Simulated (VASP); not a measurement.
# NiS₂: crystal structure

Vaesite (NiS₂), cubic, space group Pa3̄ (No. 205), a = 5.706 Å. This is the relaxed structure, by SCAN in VASP.

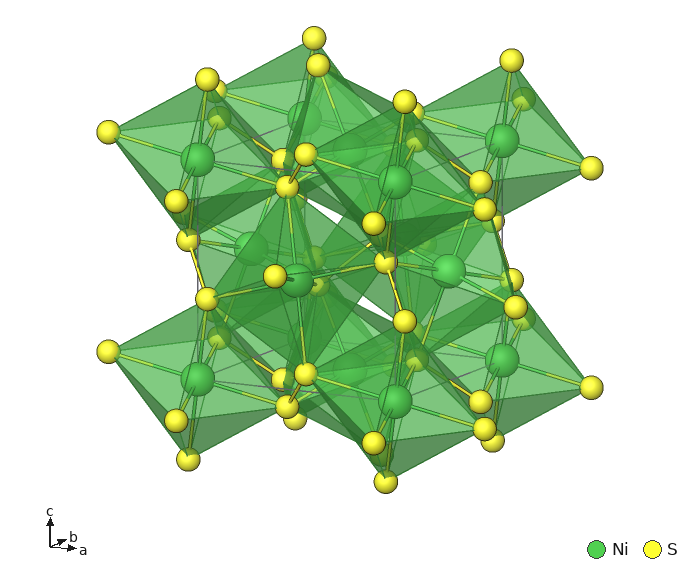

The Ni atoms sit inside the shaded polyhedra. The frame is the conventional cell. Atoms beyond the cell are drawn where they complete the neighbours of those inside.

Around each Ni lie six S, at the corners of an octahedron, 2.41 Å away. The NiS₆ octahedra share corners with one another. Each S is bound to three Ni and one S. The bonds link all atoms into one three-dimensional net.

The conventional cell holds 4 formula units in 185.8 Å³, which makes a density of 4.39 g/cm³. The relaxed cell's volume is 1.0 % larger than the measured one.

Run time: 7.1 min on 8 MPI ranks of Intel Xeon 6975P-C (Granite Rapids), shared host (VASP, cell relaxation, SCAN, spin-polarised, NiS2, 12 atoms, k-mesh 4×4×4, cutoff 520 eV).
